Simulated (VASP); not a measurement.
# Neighbours in LaMg₂, shell by shell

LaMg₂, cubic, space group Fd3̄m (No. 227), a = 8.570 Å. Cell and atoms were relaxed with LDA in VASP.

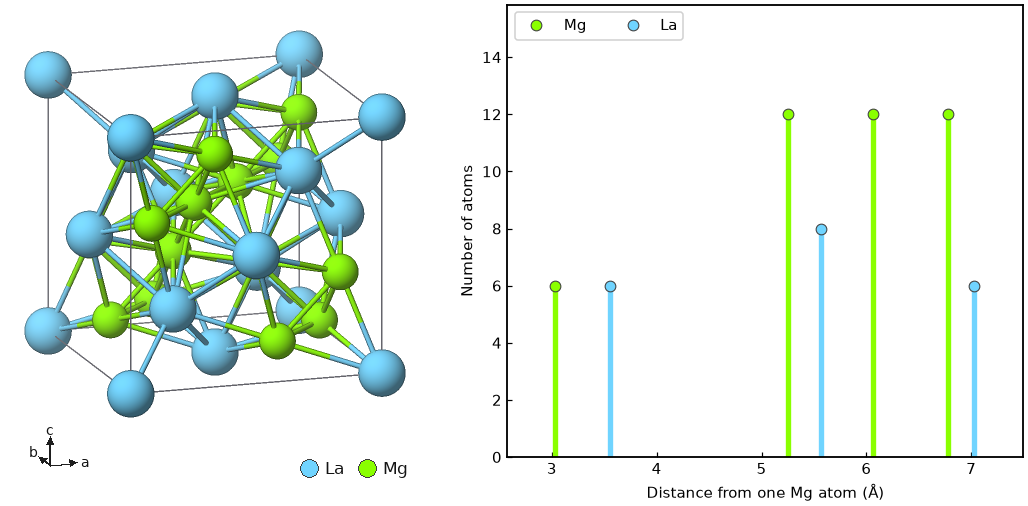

Counting outward from one Mg, the atoms come in shells: 6 Mg at 3.03 Å, 6 La at 3.55 Å, 12 Mg at 5.25 Å and 8 La at 5.57 Å. These are the distances at which a pair distribution function of the crystal peaks. The nearest atoms are Mg themselves.

| distance (Å) | element | atoms |
| --- | --- | --- |
| 3.030 | Mg | 6 |
| 3.553 | La | 6 |
| 5.248 | Mg | 12 |
| 5.567 | La | 8 |
| 6.060 | Mg | 12 |
| 6.775 | Mg | 12 |
| 7.025 | La | 6 |

The relaxed cell's volume is 7.9 % smaller than the measured one.

Run time: 84 s on 2 MPI ranks of Intel Xeon Platinum 8259CL at 2.50GHz (Skylake/Cascade Lake), shared host (VASP, cell relaxation, LDA, LaMg2, 6 atoms, k-mesh 5×5×5, cutoff 520 eV).
